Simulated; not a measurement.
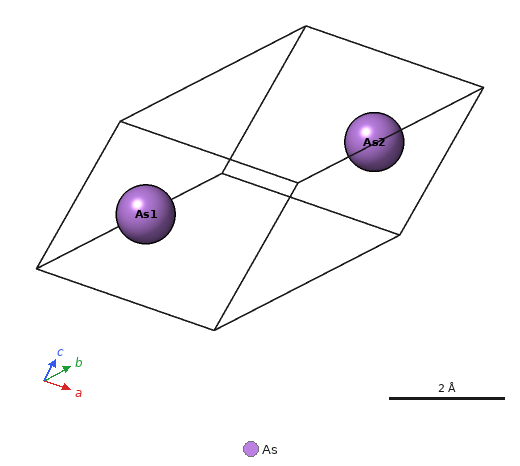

Figure 1. The input geometry (ball-and-stick view of the reduced cell, seen at an oblique angle; atoms are numbered from 1 in the order of the input). An atom can appear more than once, as a periodic image. Near neighbours in the periodic cell (some may lie outside the picture): As has 3 As at 2.49 to 2.53 Å.

**Run report: As, field-gradient calculation**

- system: As (P-1, 2 atoms in the cell)
- method: DFT, LDA, PAW with the program's default frozen-core files, scalar-relativistic, no spin polarisation

The structure derives from an entry of the Crystallography Open Database. It belongs to a series of runs on one base structure; here: equal xy, yz and zx shear strains of -2 %, PAW files. Figures and captions count atoms from 1; the log counts them from 0 in places.

Input:
```yaml
crystal:
  lattice:
    - [1.834039019, 1.0316186607, 3.4561197669]
    - [-1.925459896, 1.0692136499, 3.493714756]
    - [-0.0131522229, -2.2054054106, 3.5074754771]
  atoms:
    - { symbol: As, position: [0.22754, 0.22754, 0.22754] }
    - { symbol: As, position: [0.77246, 0.77246, 0.77246] }
kpoints:
  mp_grid: { grid: [13, 13, 13] }
scf:
  occupations: { method: fermi_dirac, width: 0.05 }
hamiltonian:
  xc: lda
  pseudopotentials: { kind: paw }
output:
  forces: true
  stress: true
  eigenvalues: true
  efg: { contact_densities: true }
```

Launch command:
```bash
dft run input.yaml --threads 1 --pin off --max-ram 3072MiB --backend cpu --events-out ev --progress --plain --runs-dir out
```

Output:
```
Engine: dft, aarch64-unknown-linux-gnu
Pseudopotentials: kind: paw
Pseudopotential: As, paw, valence charge 15, recommended cutoff 420 eV (normal), As.paw
Functional definition: SPW92
  exchange = slater_x
  correlation = pw_c
Crystal: 2 atoms, lattice volume = 42.654 Å³
Basis set: ecut = 420 eV, 829 PW (Γ)
Bands: 19, of which v1, the nominal top of the filled ones, is band 15 counted from 1 (14 counted from 0)
Symmetry: 2 space group operations
Space group: P-1 (ITA 2), of the structure as read, at distance tolerance 3.5e-5 Å
k-points: 1099 of 2197
Non-local potential: As, projectors of the file, l = 0: 2, l = 1: 2, l = 2: 3, l = 3: 1
PAW form: soft (Blöchl's): semilocal exchange-correlation on the pseudo side does not see the compensation charge
PAW frozen core: As, regenerated for the run's functional, and the local potential with it (the file was generated under x = pbe(κ = 0.804, μ = 0.2195149727645171), c = pbe(β = 0.06672455060314922))
PAW one-centre angular grid: As, 590 points (default); XC on 64 Gauss nodes
Initial density: superposition of atomic densities (neutral atoms: chi_scale 0, normalization atom), corrected by the library's trained network
Initial wavefunctions: pseudopotential atomic-orbital guess
Functional: x = slater, c = lda
SCF iter   1: F=—  HF=-9547.324275 eV  |F-HF|=—  |Δ(HF+E_count)|=         —  Δρ=4.90e-3  dr2=4.94e-3  ethr=1.77e-3  ⟨swp⟩=5.8  Hψ=99993  notcnv=0
preconditioner: auto → Kerker (q_TF=auto, 2.573 Å⁻¹)  [metal: Δε(μ)=0.044 eV  Ē_g=10.246 eV  σ=0.050 eV  W_gap=0.21  n_scr=14 (ndim 8)  ℏωp=18.0 eV  f_vac=0.006  D(μ)=0.14/eV (n_scr^D=0)]
SCF iter   2: F=—  HF=-9547.322303 eV  |F-HF|=—  |Δ(HF+E_count)|=   1.97e-3  Δρ=2.87e-3  dr2=1.95e-3  ethr=1.65e-5  ⟨swp⟩=1.2  Hψ=30116  notcnv=0
SCF iter   3: F=—  HF=-9547.321603 eV  |F-HF|=—  |Δ(HF+E_count)|=   6.99e-4  Δρ=3.95e-4  dr2=7.84e-5  ethr=6.50e-6  ⟨swp⟩=2.0  Hψ=25992  notcnv=0
SCF iter   4: F=—  HF=-9547.321556 eV  |F-HF|=—  |Δ(HF+E_count)|=   4.68e-5  Δρ=9.25e-5  dr2=3.91e-6  ethr=2.61e-7  ⟨swp⟩=2.7  Hψ=34026  notcnv=0
SCF iter   5: F=—  HF=-9547.321555 eV  |F-HF|=—  |Δ(HF+E_count)|=   1.26e-6  Δρ=3.74e-5  dr2=7.96e-7  ethr=1.30e-8  ⟨swp⟩=2.0  Hψ=32494  notcnv=0
SCF iter   6: F=—  HF=-9547.321554 eV  |F-HF|=—  |Δ(HF+E_count)|=   8.01e-7  Δρ=2.00e-5  dr2=1.78e-7  ethr=2.65e-9  ⟨swp⟩=2.0  Hψ=37375  notcnv=0
SCF iter   7: F=-9547.321554 eV  HF=-9547.321554 eV  |F-HF|=1.51e-8  |Δ(HF+E_count)|=   1.23e-7  Δρ=5.21e-6  dr2=1.70e-8  ethr=3.33e-10  ⟨swp⟩=4.3  Hψ=78978  notcnv=0
SCF 1 converged in 7 iterations: F = -9547.321554 eV  dr2 = 1.70e-8
  greatest PAW one-centre occupation: 0.999 electrons in one spin orbital (limit 2), on the As atom at site 1 (counted from 0), in its partial waves of l = 2
```

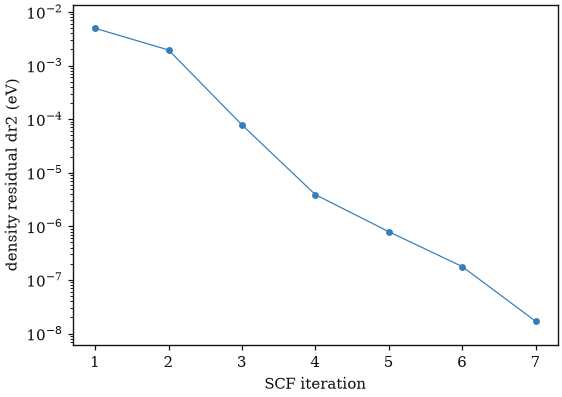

Figure 2. Convergence of the self-consistent field: density residual dr2 against the SCF iteration. The residual falls at every step.

```
SCF converged after 7 iterations
Free energy (F): -9547.321554 eV
Harris-Foulkes:  -9547.321554 eV  (|F-HF|=1.51e-8)
Internal energy: -9547.320248 eV  (E = F + TS)
E sigma→0 (E₀):  -9547.320901 eV
Entropy (-TS):   -0.001307 eV (-0.653 meV/atom)
Fermi energy:    10.599610 eV
--- Per-component energies (eV) ---
  E_band       = -474.206685
  E_kinetic    = 206.483645
  E_local      = -3331.880206  (includes V_loc(G=0)·N_el)
  E_nonlocal   = -1330.890607
  E_hartree    = 1842.907706
  E_xc         = -158.314869
  E_vxc        = -159.539317  (∫ρ·V_xc dr)
  E_paw        = -3506.102309  (= ΣΔE_a)
  E_vpaw       = 455.801202  (= ΣTr[D̂ρ^β])
  E_aug_tail   = 0.000018  (compensation charges beyond the density's cutoff)
  E_ewald      = -3273.674086
  E_core_change = 4.150460  (= ΣΔE_core)
  E_smearing   = -0.001307  (= −TS)
  E_closure    = -0.000000  (closes the sum)
  Σ components = -9547.321554   (vs F -9547.321554, Δ=0.00e0)
--- Forces (eV/Å), atoms counted from 1 ---
  atom   1  As     0.09464266     0.12654351     0.07004262
  atom   2  As    -0.09464266    -0.12654351    -0.07004262
  max |Σ_I F_I| component: 0.00e0 eV/Å
--- Stress (GPa, compression-positive) ---
       -1.907155       0.395692       0.818279
        0.395692      -0.509002       1.506807
        0.818280       1.506806      -2.036663
  P = ⅓ Tr σ = -1.4843 GPa (-14.843 kbar)
--- PAW observables at the nuclei: V_zz in 10²¹ V/m², potentials from the cell's mean, atoms counted from 1 ---
  atom   1  As V_zz =    -4.941208   η = 0.1557   by run symmetry: allowed
            electrostatic potential = -4515.513184 V   contact ρ = 234378.062884 e/Å³
  atom   2  As V_zz =    -4.941208   η = 0.1557   by run symmetry: allowed
            electrostatic potential = -4515.513184 V   contact ρ = 234378.062884 e/Å³
--- Band table (eV; the first three rows and the last of 1099) ---
  k-point 0: bands = ["-25.8256", "-25.8220", "-25.7798", "-25.7759", "-25.7480", "-25.7120", "-25.7071", "-25.6979", "-25.6685", "-25.6608", "-4.5223", "4.6864", "8.0415", "8.4150", "8.7916", "12.3310", "13.3795", "13.6765", "17.2889"]
  k-point 1: bands = ["-25.8239", "-25.8213", "-25.7789", "-25.7748", "-25.7476", "-25.7122", "-25.7080", "-25.6990", "-25.6694", "-25.6624", "-4.4431", "4.3997", "8.0461", "8.4471", "8.7053", "12.4647", "13.2891", "13.5402", "16.8667"]
  k-point 2: bands = ["-25.8196", "-25.8186", "-25.7767", "-25.7714", "-25.7463", "-25.7129", "-25.7101", "-25.7023", "-25.6719", "-25.6669", "-4.2062", "3.6485", "7.9642", "8.5026", "8.6600", "12.4277", "13.0247", "13.3020", "16.2993"]
  k-point 1098: bands = ["-25.8087", "-25.7790", "-25.7605", "-25.7483", "-25.7400", "-25.7356", "-25.7329", "-25.7138", "-25.6925", "-25.6809", "-1.7450", "-0.4088", "7.0952", "7.6434", "9.5257", "10.7921", "11.4433", "11.8459", "19.0765"]
```

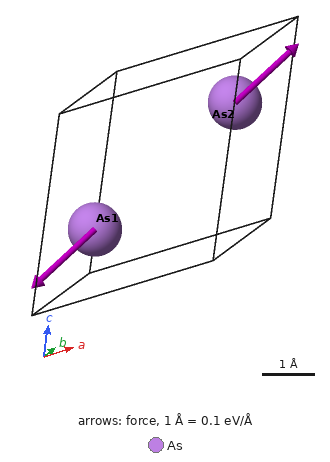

Figure 3. Forces on the atoms as pink arrows (ball-and-stick view of the reduced cell, seen slightly off an axis; atoms are numbered from 1 in the order of the input). The largest act on As1, As2 (0.17 eV/Å). The geometry is not a stationary point of this energy.

Results in brief:

```csv
quantity,value
outcome,converged
space group (tolerance 0.01 Å),P-1 (2)
electrons treated,30
free energy,−9547.3216 eV
Fermi energy,10.600 eV
pressure,−1.48 GPa
field gradient V_zz (10²¹ V/m²),"As −4.94, As −4.94"
largest force (length of the vector),0.173 eV/Å
hardware,"1 thread of Arm Neoverse V1, 24 GiB of memory available, shared host"
wall time,47 s
peak memory,0.89 GiB
```
